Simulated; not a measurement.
System: rocksalt KI, space group Fm-3m, 2 atoms in the primitive cell, in a cell relaxed beforehand; cubic a = 7.005 Å. Here equal engineering shears of ±0.5 % are applied in xy, yz and zx, and the atoms are carried along without relaxing. Level of theory: PBEsol, built-in PAW set, spin-orbit coupling, no magnetisation, 6×6×6 k mesh, 420 eV cutoff, fixed occupations.

Unstrained, the conduction levels that are followed lie 3.55 eV (Γ), 4.46 eV (X) and 5.09 eV (L) above the valence top at Γ.

How will the band edges respond?

Answer. For each 1 % of strain: 0 meV at Γ, 0 meV at X, +14 meV at L [111] and −5 meV at L [1−1−1]/[1−11]/[11−1]. For the L levels, with εxy half the engineering shear γ, E[111] − E[others] = (8/3) Ξu εxy = (4/3) Ξu γ. The splitting is +19 meV for γ = 1 %, so Ξu = 1.4 eV. The fourfold valence top splits at 28 meV for each 1 % of strain.

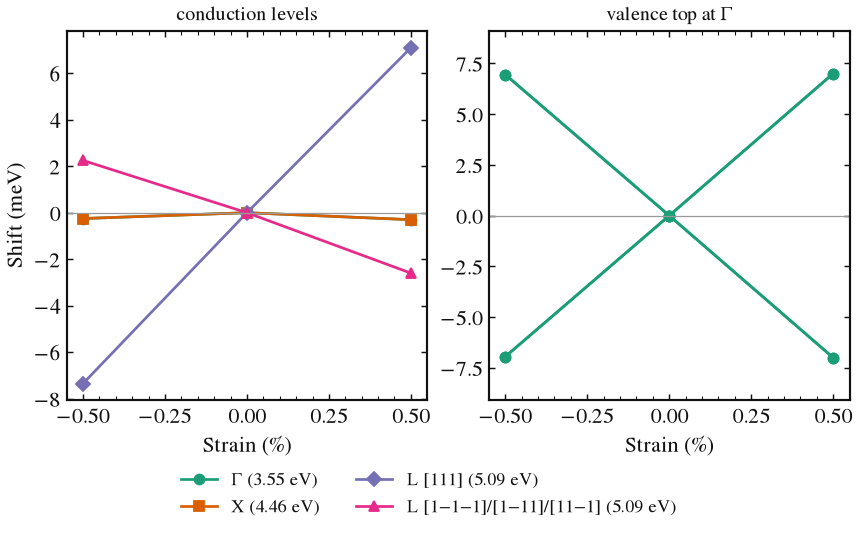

Shifts of the lowest conduction level at the points named, against the centre of the valence top at Γ (unstrained energies in the legend), and the splitting of that top about its centre. Directions are on the cubic axes.

The PAW data sets were made with another functional. LDA, GGA and most meta-GGA functionals understate gaps.

Timing: 3 timed runs behind this (inputs of 2 atoms) needed 16 to 28 s of wall time each, on one thread of Arm Neoverse V1. Launch command: `dft run input.yaml --threads 1 --pin off --max-ram 3072MiB --backend cpu --events-out ev --progress --plain --runs-dir out`. The hosts were shared, so the times are rough. The program was a development build.
